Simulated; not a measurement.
# AgAuTe₄: zone-centre modes as displacements

AgAuTe₄, monoclinic, space group P2/c (No. 13); a = 8.842 Å, b = 4.359 Å, c = 10.115 Å and β = 124.3°. The arrows show how the atoms move in three of the vibrations at the zone centre; half a period later all arrows turn round. Modes computed with PBEsol by linear response (a plane-wave cutoff of 420 eV and 6 × 8 × 4 k-points), at the computed lattice constants.

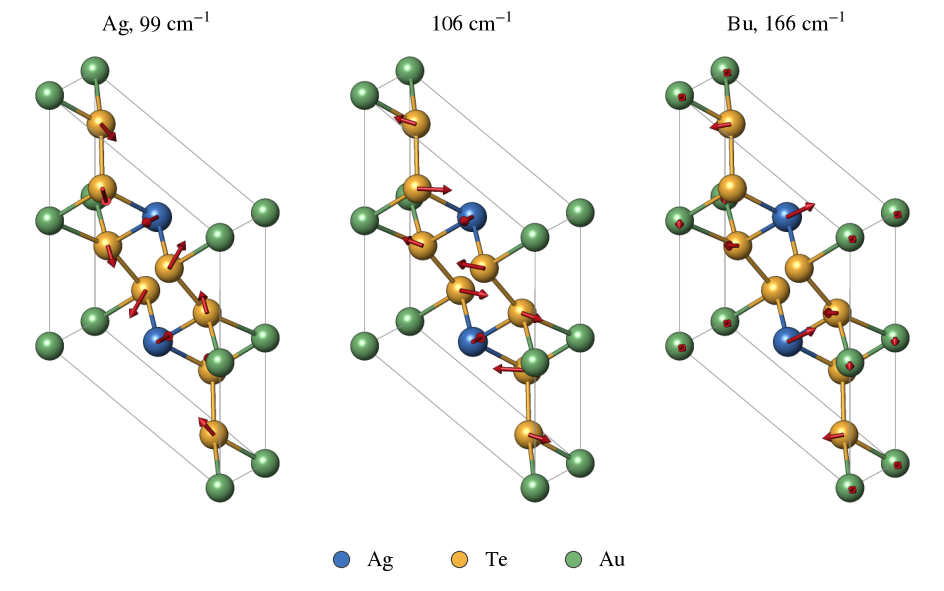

The Ag mode at 99 cm⁻¹: the Au atoms stay at rest and the Ag atoms and the Te atoms move. The mode at 106 cm⁻¹: only Ag and Te atoms move. The Bu mode at 166 cm⁻¹: Ag has 47 % of the kinetic energy.

Measured cost: 26 s on 1 × NVIDIA GB200 (shared by up to 2 runs) with 16 threads of Arm Neoverse V2, shared host (DFPT phonons, PBEsol, AgTe4Au, 12 atoms, k-mesh 6×8×4, cutoff 420 eV).
